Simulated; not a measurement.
**CH₇NSeSi: single points with varied inputs**

How do the results and run time of CH₇NSeSi respond when the settings are drawn wide?

Program: an electronic-structure code, Gaussian basis. Level of theory: the settings change from run to run. These are calculated values, not measurements.

### 1 The geometry

An earlier PBE0-D4 in a triple-zeta def2 set relaxation fixed the geometry.

SMILES `C[Se][SiH2]N`, 11 atoms, charge 0, spin multiplicity 1.

Atoms are counted from 1 here; the program's logs count them from 0.

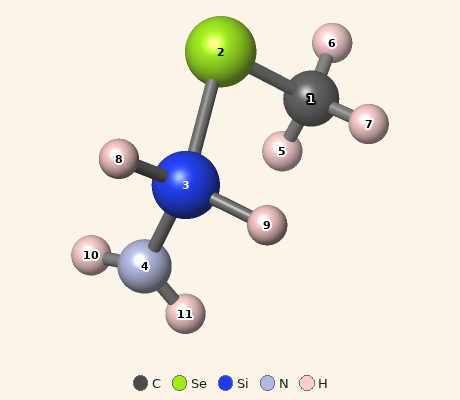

The geometry (carbon dark grey, selenium green, silicon blue, nitrogen light blue, hydrogen pink); atoms are numbered from 1 in the order of the file.

As a file:

```xyz
11

C    -0.7295    1.7763   -0.1759
Se   -1.5729    0.2885    0.7758
Si    0.2437   -1.0810    0.7885
N     0.8559   -1.5350   -0.7443
H    -0.3338    1.4321   -1.1297
H    -1.5050    2.5196   -0.3517
H     0.0622    2.2110    0.4315
H    -0.2380   -2.2602    1.5499
H     1.3813   -0.4129    1.4722
H     0.2698   -1.9560   -1.4460
H     1.6316   -1.0394   -1.1499
```

### 2 CAM-B3LYP/def2-mTZVP

Options: atoms shaken by 0.03 Å, high accuracy, the search for lower states set to full.

The input, in.yaml:

```yaml
crystal:
  periodic: [false, false, false]
  atoms:
    - {symbol: C, position_ang: [-0.701987, 1.772286, -0.162433]}
    - {symbol: Se, position_ang: [-1.577768, 0.291734, 0.764798]}
    - {symbol: Si, position_ang: [0.238196, -1.055931, 0.774766]}
    - {symbol: N, position_ang: [0.852411, -1.504422, -0.785788]}
    - {symbol: H, position_ang: [-0.282406, 1.347671, -1.136737]}
    - {symbol: H, position_ang: [-1.535675, 2.568654, -0.366333]}
    - {symbol: H, position_ang: [0.040415, 2.211619, 0.416282]}
    - {symbol: H, position_ang: [-0.212886, -2.270936, 1.539602]}
    - {symbol: H, position_ang: [1.409844, -0.438980, 1.461385]}
    - {symbol: H, position_ang: [0.281882, -1.922903, -1.423082]}
    - {symbol: H, position_ang: [1.663108, -0.992898, -1.129654]}
basis:
  gaussian: {orbitals: def2-mTZVP}
hamiltonian: {xc: {name: CAM-B3LYP}}
accuracy: high
scf: {lower_state_search: full}
output: {forces: true}
```

Command:

```
$ dft run in.yaml --threads 4 --pin off --events-out ev --progress --plain --max-ram 10444MiB
```

The program printed, cut to the lines that bear on the results:

```text
Functional definition: CAM-B3LYP
  name "CAM-B3LYP"
  cite "Yanai, Tew & Handy, Chem. Phys. Lett. 393, 51 (2004) doi:10.1016/j.cplett.2004.06.011"
  cite "Iikura, Tsuneda, Yanai & Hirao, J. Chem. Phys. 115, 3540 (2001) doi:10.1063/1.1383587"
  cite "Becke, Phys. Rev. A 38, 3098 (1988) doi:10.1103/PhysRevA.38.3098"
  cite "Lee, Yang & Parr, Phys. Rev. B 37, 785 (1988) doi:10.1103/PhysRevB.37.785"
  cite "Vosko, Wilk & Nusair, Can. J. Phys. 58, 1200 (1980) doi:10.1139/p80-159"
[...]
  # Exact exchange under (alpha + beta erf(omega r))/r, Becke's under what is left of 1/r.
[...]
2361 factors; integrals over basis functions are off by at most 1.4e-8 eV
516 factors; integrals over basis functions are off by at most 2.3e-9 eV
[...]
mean field -75872.25498559 eV, -2788.2539426590 hartree, gradient 8.3e-8 eV, S^2 0.000000; 0 other end points of the search recorded, 0 dependent functions left out
[...]
reference -75872.25500764 eV, -2788.2539434693 hartree; 34, 34 occupied and 83, 83 virtual orbitals, 2361 factors
Total energy: -75872.25500764 eV, -2788.2539434693 hartree
Atom 0 at    -0.701987     1.772286    -0.162433 Å, force    -2.403030     0.060360    -2.737230 eV/Å
Atom 1 at    -1.577768     0.291734     0.764798 Å, force    -0.154870     0.054751     0.255478 eV/Å
Atom 2 at     0.238196    -1.055931     0.774766 Å, force     0.462854    -0.864147     0.099041 eV/Å
Atom 3 at     0.852411    -1.504422    -0.785788 Å, force     1.850413     1.865660     2.934733 eV/Å
Atom 4 at    -0.282406     1.347671    -1.136737 Å, force    -0.612364     0.993549     1.295463 eV/Å
Atom 5 at    -1.535675     2.568654    -0.366333 Å, force     1.706115    -1.554605     0.164466 eV/Å
Atom 6 at     0.040415     2.211619     0.416282 Å, force     1.326758     0.691109     1.000762 eV/Å
Atom 7 at    -0.212886    -2.270936     1.539602 Å, force     0.076473     0.408200    -0.254783 eV/Å
Atom 8 at     1.409844    -0.438980     1.461385 Å, force    -0.246930     0.029806    -0.117248 eV/Å
Atom 9 at     0.281882    -1.922903    -1.423082 Å, force    -1.519045    -1.237845    -2.392845 eV/Å
Atom 10 at     1.663108    -0.992898    -1.129654 Å, force    -0.486375    -0.446838    -0.247838 eV/Å
Dipole moment:     0.261112     0.179248    -0.369306 e Å
```

Wall time 5.5 s (4 threads of Arm Neoverse V2, shared host); peak memory 0.6 GiB.

Largest force 3.939 eV/Å, dipole 2.34 D.

### 3 BLYP/cc-pVTZ

Set apart from the defaults: density fitting with cc-pVTZ-jkfit, D3(BJ) dispersion.

The input, in.yaml:

```yaml
crystal:
  periodic: [false, false, false]
  atoms:
    - {symbol: C, position_ang: [-0.729466, 1.776278, -0.175884]}
    - {symbol: Se, position_ang: [-1.572919, 0.288525, 0.775807]}
    - {symbol: Si, position_ang: [0.243707, -1.080999, 0.788484]}
    - {symbol: N, position_ang: [0.855935, -1.534972, -0.744281]}
    - {symbol: H, position_ang: [-0.333813, 1.432059, -1.129657]}
    - {symbol: H, position_ang: [-1.504950, 2.519553, -0.351719]}
    - {symbol: H, position_ang: [0.062243, 2.211039, 0.431543]}
    - {symbol: H, position_ang: [-0.237980, -2.260162, 1.549870]}
    - {symbol: H, position_ang: [1.381300, -0.412930, 1.472235]}
    - {symbol: H, position_ang: [0.269768, -1.955972, -1.446013]}
    - {symbol: H, position_ang: [1.631574, -1.039419, -1.149883]}
basis:
  gaussian: {orbitals: cc-pVTZ, fitting: {mean_field: cc-pVTZ-jkfit}}
hamiltonian: {xc: {name: BLYP}, dispersion: d3bj}
output: {forces: true}
```

The command is unchanged.

The program printed, cut to the lines that bear on the results:

```text
Functional definition: BLYP
  name "BLYP"
  cite "Becke, Phys. Rev. A 38, 3098 (1988) doi:10.1103/PhysRevA.38.3098"
  cite "Lee, Yang & Parr, Phys. Rev. B 37, 785 (1988) doi:10.1103/PhysRevB.37.785"
[...]
696 factors; integrals over basis functions are off by at most 7.3e-1 eV
[...]
mean field -75871.87504557 eV, -2788.2399801206 hartree, gradient 4.6e-5 eV, S^2 0.000000; 0 other end points of the search recorded, 0 dependent functions left out
[...]
reference -75871.87540410 eV, -2788.2399932965 hartree; 34, 34 occupied and 201, 201 virtual orbitals, 696 factors
Total energy: -75872.44145928 eV, -2788.2607954407 hartree
Atom 0 at    -0.729466     1.776278    -0.175884 Å, force     0.198070     0.403705    -0.259550 eV/Å
Atom 1 at    -1.572919     0.288525     0.775807 Å, force    -0.726781    -0.217440     0.348767 eV/Å
Atom 2 at     0.243707    -1.080999     0.788484 Å, force     0.096206    -0.093077     0.495293 eV/Å
Atom 3 at     0.855935    -1.534972    -0.744281 Å, force     0.200279    -0.207867    -0.184062 eV/Å
Atom 4 at    -0.333813     1.432059    -1.129657 Å, force     0.065171    -0.024409    -0.113062 eV/Å
Atom 5 at    -1.504950     2.519553    -0.351719 Å, force    -0.075116     0.100965    -0.030184 eV/Å
Atom 6 at     0.062243     2.211039     0.431543 Å, force     0.108440     0.067147     0.054495 eV/Å
Atom 7 at    -0.237980    -2.260162     1.549870 Å, force    -0.027721    -0.087938     0.063107 eV/Å
Atom 8 at     1.381300    -0.412930     1.472235 Å, force     0.093708     0.030226     0.044167 eV/Å
Atom 9 at     0.269768    -1.955972    -1.446013 Å, force    -0.181420    -0.130406    -0.253824 eV/Å
Atom 10 at     1.631574    -1.039419    -1.149883 Å, force     0.249164     0.159094    -0.165148 eV/Å
Dipole moment:     0.260517     0.117419    -0.406031 e Å
```

Run time: 1.8 s. Hardware: 4 threads of Arm Neoverse V2, shared host.

Largest force 0.835 eV/Å, dipole 2.38 D.

### 4 B3LYP/aug-pcseg-2

This run has atoms shaken by 0.15 Å, D3(BJ) dispersion.

The input, in.yaml:

```yaml
crystal:
  periodic: [false, false, false]
  atoms:
    - {symbol: C, position_ang: [-0.928207, 1.812025, -0.270261]}
    - {symbol: Se, position_ang: [-1.683752, 0.299466, 0.968931]}
    - {symbol: Si, position_ang: [0.211337, -1.002989, 0.814299]}
    - {symbol: N, position_ang: [0.727949, -1.650556, -0.878287]}
    - {symbol: H, position_ang: [-0.141599, 1.336595, -1.285747]}
    - {symbol: H, position_ang: [-1.395158, 2.254506, -0.463234]}
    - {symbol: H, position_ang: [-0.212976, 2.279711, 0.425302]}
    - {symbol: H, position_ang: [-0.243478, -2.110698, 1.619529]}
    - {symbol: H, position_ang: [1.295441, -0.457182, 1.733607]}
    - {symbol: H, position_ang: [0.155846, -1.791816, -1.858068]}
    - {symbol: H, position_ang: [1.627233, -0.976383, -1.120964]}
basis:
  gaussian: {orbitals: aug-pcseg-2}
hamiltonian: {xc: {name: B3LYP}, dispersion: d3bj}
output: {forces: true}
```

The command is unchanged.

The program printed, cut to the lines that bear on the results:

```text
Functional definition: B3LYP
  name "B3LYP"
  cite "Stephens, Devlin, Chabalowski & Frisch, J. Phys. Chem. 98, 11623 (1994) doi:10.1021/j100096a001"
  cite "Becke, Phys. Rev. A 38, 3098 (1988) doi:10.1103/PhysRevA.38.3098"
  cite "Lee, Yang & Parr, Phys. Rev. B 37, 785 (1988) doi:10.1103/PhysRevB.37.785"
  cite "Vosko, Wilk & Nusair, Can. J. Phys. 58, 1200 (1980) doi:10.1139/p80-159"
[...]
1615 factors; their error is unknown
[...]
mean field -75864.82993616 eV, -2787.9810771251 hartree, gradient 5.8e-5 eV, S^2 0.000000; 0 other end points of the search recorded, 0 dependent functions left out
[...]
reference -75864.83028353 eV, -2787.9810898908 hartree; 34, 34 occupied and 328, 328 virtual orbitals, 1615 factors
Total energy: -75865.29367941 eV, -2787.9981193754 hartree
Atom 0 at    -0.928207     1.812025    -0.270261 Å, force    42.141957   -38.246441    15.291307 eV/Å
Atom 1 at    -1.683752     0.299466     0.968931 Å, force     0.638728     0.900065    -1.467538 eV/Å
Atom 2 at     0.211337    -1.002989     0.814299 Å, force    -0.269661    -0.796561    -1.443705 eV/Å
Atom 3 at     0.727949    -1.650556    -0.878287 Å, force     1.591431     2.884361    -1.265273 eV/Å
Atom 4 at    -0.141599     1.336595    -1.285747 Å, force    -2.810856     1.345465     3.044530 eV/Å
Atom 5 at    -1.395158     2.254506    -0.463234 Å, force   -39.386150    36.245615   -16.568813 eV/Å
Atom 6 at    -0.212976     2.279711     0.425302 Å, force    -0.270808    -0.113920    -0.600009 eV/Å
Atom 7 at    -0.243478    -2.110698     1.619529 Å, force    -0.261891    -0.735385     0.161260 eV/Å
Atom 8 at     1.295441    -0.457182     1.733607 Å, force     0.011642     0.027108    -1.191685 eV/Å
Atom 9 at     0.155846    -1.791816    -1.858068 Å, force     1.514829     0.848080     3.715918 eV/Å
Atom 10 at     1.627233    -0.976383    -1.120964 Å, force    -2.899221    -2.358387     0.324006 eV/Å
Dipole moment:     0.244559     0.271945    -0.327847 e Å
```

It took 9.5 s on 4 threads of Arm Neoverse V2, shared host; peak memory 1.5 GiB.

Largest force 58.928 eV/Å, dipole 2.36 D.

### 5 PBE/cc-pVDZ

Set apart from the defaults: multiplicity 3, atoms shaken by 0.08 Å, D4 dispersion, high accuracy.

The input, in.yaml:

```yaml
crystal:
  periodic: [false, false, false]
  atoms:
    - {symbol: C, position_ang: [-0.649590, 1.889521, -0.137419]}
    - {symbol: Se, position_ang: [-1.559441, 0.367993, 0.731407]}
    - {symbol: Si, position_ang: [0.289426, -1.029098, 0.713765]}
    - {symbol: N, position_ang: [0.679570, -1.503080, -0.881098]}
    - {symbol: H, position_ang: [-0.389864, 1.351924, -1.233362]}
    - {symbol: H, position_ang: [-1.513123, 2.444741, -0.280367]}
    - {symbol: H, position_ang: [0.169062, 2.361866, 0.482073]}
    - {symbol: H, position_ang: [-0.139732, -2.214351, 1.462279]}
    - {symbol: H, position_ang: [1.409784, -0.406734, 1.411143]}
    - {symbol: H, position_ang: [0.132438, -1.855033, -1.434301]}
    - {symbol: H, position_ang: [1.624671, -1.009434, -1.178903]}
basis:
  gaussian: {orbitals: cc-pVDZ}
magnetization: {spin_polarized: true, initial_magnetization: 2}
hamiltonian: {xc: {name: PBE}, dispersion: d4}
accuracy: high
output: {forces: true}
```

Launched as before.

The program printed, cut to the lines that bear on the results:

```text
Functional definition: PBE
  name "PBE"
  cite "Perdew, Burke & Ernzerhof, Phys. Rev. Lett. 77, 3865 (1996) doi:10.1103/PhysRevLett.77.3865"
  parent pbe
[...]
2549 factors; integrals over basis functions are off by at most 4.6e-9 eV
[...]
mean field -75844.92710363 eV, -2787.2496615202 hartree, gradient 4.2e-8 eV, S^2 2.002556; 8 other end points of the search recorded, 0 dependent functions left out
[...]
reference -75844.92710733 eV, -2787.2496616564 hartree; 35, 33 occupied and 73, 75 virtual orbitals, 2549 factors
Total energy: -75845.17825659 eV, -2787.2588912212 hartree
Atom 0 at    -0.649590     1.889521    -0.137419 Å, force     3.182362    -1.136091    -2.580028 eV/Å
Atom 1 at    -1.559441     0.367993     0.731407 Å, force    -2.457837    -1.728478     1.661686 eV/Å
Atom 2 at     0.289426    -1.029098     0.713765 Å, force    -0.456688     0.171007     0.581645 eV/Å
Atom 3 at     0.679570    -1.503080    -0.881098 Å, force    11.306969     6.121531     7.377985 eV/Å
Atom 4 at    -0.389864     1.351924    -1.233362 Å, force     0.104460     1.511720     2.261049 eV/Å
Atom 5 at    -1.513123     2.444741    -0.280367 Å, force    -1.932816     2.187861    -0.503608 eV/Å
Atom 6 at     0.169062     2.361866     0.482073 Å, force    -0.097932    -0.174710    -0.718090 eV/Å
Atom 7 at    -0.139732    -2.214351     1.462279 Å, force    -0.333440    -0.610360     0.431178 eV/Å
Atom 8 at     1.409784    -0.406734     1.411143 Å, force     1.099742     0.213757     0.432361 eV/Å
Atom 9 at     0.132438    -1.855033    -1.434301 Å, force    -7.756686    -5.148505    -8.793422 eV/Å
Atom 10 at     1.624671    -1.009434    -1.178903 Å, force    -2.658133    -1.407734    -0.150756 eV/Å
Dipole moment:     0.255743    -0.151538    -0.250888 e Å
```

It took 9 s on 4 threads of Arm Neoverse V2, shared host.

Largest force 14.824 eV/Å, dipole 1.87 D, ⟨S²⟩ 2.003.

### 6 B2GP-PLYP/x2c-TZVPPall

Set apart from the defaults: charge -1, multiplicity 2, the search for lower states set to off.

The input, in.yaml:

```yaml
crystal:
  periodic: [false, false, false]
  atoms:
    - {symbol: C, position_ang: [-0.729466, 1.776278, -0.175884]}
    - {symbol: Se, position_ang: [-1.572919, 0.288525, 0.775807]}
    - {symbol: Si, position_ang: [0.243707, -1.080999, 0.788484]}
    - {symbol: N, position_ang: [0.855935, -1.534972, -0.744281]}
    - {symbol: H, position_ang: [-0.333813, 1.432059, -1.129657]}
    - {symbol: H, position_ang: [-1.504950, 2.519553, -0.351719]}
    - {symbol: H, position_ang: [0.062243, 2.211039, 0.431543]}
    - {symbol: H, position_ang: [-0.237980, -2.260162, 1.549870]}
    - {symbol: H, position_ang: [1.381300, -0.412930, 1.472235]}
    - {symbol: H, position_ang: [0.269768, -1.955972, -1.446013]}
    - {symbol: H, position_ang: [1.631574, -1.039419, -1.149883]}
basis:
  gaussian: {orbitals: x2c-TZVPPall}
total_charge: -1
magnetization: {spin_polarized: true, initial_magnetization: 1}
hamiltonian: {xc: {name: B2GP-PLYP}}
scf: {lower_state_search: off}
output: {forces: true}
```

The command is unchanged.

The program printed, cut to the lines that bear on the results:

```text
Functional definition: B2GP-PLYP
  name "B2GP-PLYP"
  cite "Karton, Tarnopolsky, Lamère, Schatz & Martin, J. Phys. Chem. A 112, 12868 (2008) doi:10.1021/jp801805p"
  cite "Becke, Phys. Rev. A 38, 3098 (1988) doi:10.1103/PhysRevA.38.3098"
  cite "Lee, Yang & Parr, Phys. Rev. B 37, 785 (1988) doi:10.1103/PhysRevB.37.785"
[...]
1479 factors; integrals over basis functions are off by at most 9.3e-4 eV
[...]
a density is far from that of the atoms, so the factors are made again for it
1524 factors; integrals over basis functions are off by at most 8.8e-4 eV
[...]
mean field -76626.60531225 eV, -2815.9758058465 hartree, gradient 1.7e-6 eV, S^2 0.753569; 1 other end points of the search recorded, 0 dependent functions left out
[...]
Atom 2 at     0.243707    -1.080999     0.788484 Å, force    -0.334670     0.546518    -0.043937 eV/Å
Atom 3 at     0.855935    -1.534972    -0.744281 Å, force     0.387456    -0.887339     0.041664 eV/Å
Atom 4 at    -0.333813     1.432059    -1.129657 Å, force     0.261355    -0.040686    -0.243152 eV/Å
Atom 5 at    -1.504950     2.519553    -0.351719 Å, force    -0.175488     0.199016     0.001670 eV/Å
Atom 6 at     0.062243     2.211039     0.431543 Å, force     0.027212    -0.072305    -0.042816 eV/Å
Atom 7 at    -0.237980    -2.260162     1.549870 Å, force     0.081814    -0.067117    -0.142241 eV/Å
Atom 8 at     1.381300    -0.412930     1.472235 Å, force    -0.076938    -0.212505     0.257206 eV/Å
Atom 9 at     0.269768    -1.955972    -1.446013 Å, force    -0.111128     0.023278    -0.127463 eV/Å
Atom 10 at     1.631574    -1.039419    -1.149883 Å, force     0.290895     0.413575    -0.299945 eV/Å
Dipole moment:    -0.306696     0.032397     0.128223 e Å
Checks for a lower state left out: starts, cluster_reference, orbital_swaps, neighbouring_geometries, increment
```

It took 48 s on 4 threads of Arm Neoverse V2, shared host; peak memory 1.3 GiB.

Largest force 1.476 eV/Å, ⟨S²⟩ 0.754.

### 7 BLYP/pcseg-2

Set apart from the defaults: a grid of angular degree 11, a point charge of 1.00 e beside it.

Edit in.yaml of step 6 so:

```diff
@@ -15,7 +15,4 @@
 basis:
-  gaussian: {orbitals: x2c-TZVPPall}
-total_charge: -1
-magnetization: {spin_polarized: true, initial_magnetization: 1}
-hamiltonian: {xc: {name: B2GP-PLYP}}
-scf: {lower_state_search: off}
+  gaussian: {orbitals: pcseg-2, final_grid: {core_spheres: 5, valence_spheres: 4, degree: 11}, point_charges: [{charge: 1.00, position_ang: [5.234, 0.601, -0.541]}]}
+hamiltonian: {xc: {name: BLYP}}
 output: {forces: true}
```

Same command.

The program printed, cut to the lines that bear on the results:

```text
Functional definition: BLYP
  name "BLYP"
  cite "Becke, Phys. Rev. A 38, 3098 (1988) doi:10.1103/PhysRevA.38.3098"
  cite "Lee, Yang & Parr, Phys. Rev. B 37, 785 (1988) doi:10.1103/PhysRevB.37.785"
[...]
1304 factors; their error is unknown
[...]
mean field -75872.46843982 eV, -2788.2617869572 hartree, gradient 5.1e-5 eV, S^2 0.000000; 0 other end points of the search recorded, 0 dependent functions left out
[...]
reference -75872.46891713 eV, -2788.2618044981 hartree; 34, 34 occupied and 201, 201 virtual orbitals, 1304 factors
Total energy: -75872.46891713 eV, -2788.2618044981 hartree
Atom 0 at    -0.729466     1.776278    -0.175884 Å, force     0.263781     0.562320    -0.318864 eV/Å
Atom 1 at    -1.572919     0.288525     0.775807 Å, force    -0.649219    -0.433154     0.326949 eV/Å
Atom 2 at     0.243707    -1.080999     0.788484 Å, force    -0.379617    -0.093197     0.801355 eV/Å
Atom 3 at     0.855935    -1.534972    -0.744281 Å, force     0.439547    -0.161291    -0.278146 eV/Å
Atom 4 at    -0.333813     1.432059    -1.129657 Å, force     0.031528     0.021558    -0.211784 eV/Å
Atom 5 at    -1.504950     2.519553    -0.351719 Å, force    -0.072994     0.095135    -0.003892 eV/Å
Atom 6 at     0.062243     2.211039     0.431543 Å, force     0.103056     0.083761     0.141008 eV/Å
Atom 7 at    -0.237980    -2.260162     1.549870 Å, force     0.076096    -0.027000     0.018608 eV/Å
Atom 8 at     1.381300    -0.412930     1.472235 Å, force     0.269961     0.071539    -0.033594 eV/Å
Atom 9 at     0.269768    -1.955972    -1.446013 Å, force    -0.159156    -0.175892    -0.254252 eV/Å
Atom 10 at     1.631574    -1.039419    -1.149883 Å, force     0.065567     0.067918    -0.239078 eV/Å
Dipole moment:    -0.067822     0.118462    -0.343001 e Å
```

Wall time 1.2 s (4 threads of Arm Neoverse V2, shared host).

Largest force 0.892 eV/Å, dipole 1.77 D.

### 8 PBE0-DH/6-31G*

Options: high accuracy.

Edit in.yaml of step 7 so:

```diff
@@ -15,4 +15,5 @@
 basis:
-  gaussian: {orbitals: pcseg-2, final_grid: {core_spheres: 5, valence_spheres: 4, degree: 11}, point_charges: [{charge: 1.00, position_ang: [5.234, 0.601, -0.541]}]}
-hamiltonian: {xc: {name: BLYP}}
+  gaussian: {orbitals: "6-31G*"}
+hamiltonian: {xc: {name: PBE0-DH}}
+accuracy: high
 output: {forces: true}
```

The command is unchanged.

The program printed, cut to the lines that bear on the results:

```text
Functional definition: PBE0-DH
  name "PBE0-DH"
  cite "Brémond & Adamo, J. Chem. Phys. 135, 024106 (2011) doi:10.1063/1.3604569"
  cite "Perdew, Burke & Ernzerhof, Phys. Rev. Lett. 77, 3865 (1996) doi:10.1103/PhysRevLett.77.3865"
[...]
2135 factors; integrals over basis functions are off by at most 4.4e-9 eV
[...]
mean field -75840.84114035 eV, -2787.0995051394 hartree, gradient 2.1e-8 eV, S^2 0.000000; 0 other end points of the search recorded, 0 dependent functions left out
16 core orbitals not correlated: weight in the atoms' cores, before any rotation towards them, 1.000 or more for the frozen orbitals, at most 0.000 for the correlated occupied ones
reference -75840.84114195 eV, -2787.0995051982 hartree; 18, 18 occupied and 64, 64 virtual orbitals, 2135 factors
second order -21.33424519 eV of doubles, -0.00000000 eV of singles
[...]
Atom 1 at    -1.572919     0.288525     0.775807 Å, force     0.009943    -0.000977     0.018429 eV/Å
Atom 2 at     0.243707    -1.080999     0.788484 Å, force    -0.093731     0.024736     0.188338 eV/Å
Atom 3 at     0.855935    -1.534972    -0.744281 Å, force     0.083260    -0.039713    -0.148224 eV/Å
Atom 4 at    -0.333813     1.432059    -1.129657 Å, force    -0.008314     0.036082     0.037963 eV/Å
Atom 5 at    -1.504950     2.519553    -0.351719 Å, force     0.054480    -0.018954    -0.002013 eV/Å
Atom 6 at     0.062243     2.211039     0.431543 Å, force    -0.029298     0.004266    -0.045220 eV/Å
Atom 7 at    -0.237980    -2.260162     1.549870 Å, force     0.033518     0.043835    -0.023461 eV/Å
Atom 8 at     1.381300    -0.412930     1.472235 Å, force    -0.041869    -0.028455    -0.029564 eV/Å
Atom 9 at     0.269768    -1.955972    -1.446013 Å, force    -0.001010    -0.013093    -0.001903 eV/Å
Atom 10 at     1.631574    -1.039419    -1.149883 Å, force     0.004330     0.005593     0.000217 eV/Å
Dipole moment:     0.337912     0.136504    -0.448522 e Å
```

Run time: 10 s. Hardware: 4 threads of Arm Neoverse V2, shared host; peak memory 0.52 GiB.

Largest force 0.212 eV/Å, dipole 2.78 D.

(Continued in part 2 of 2.)
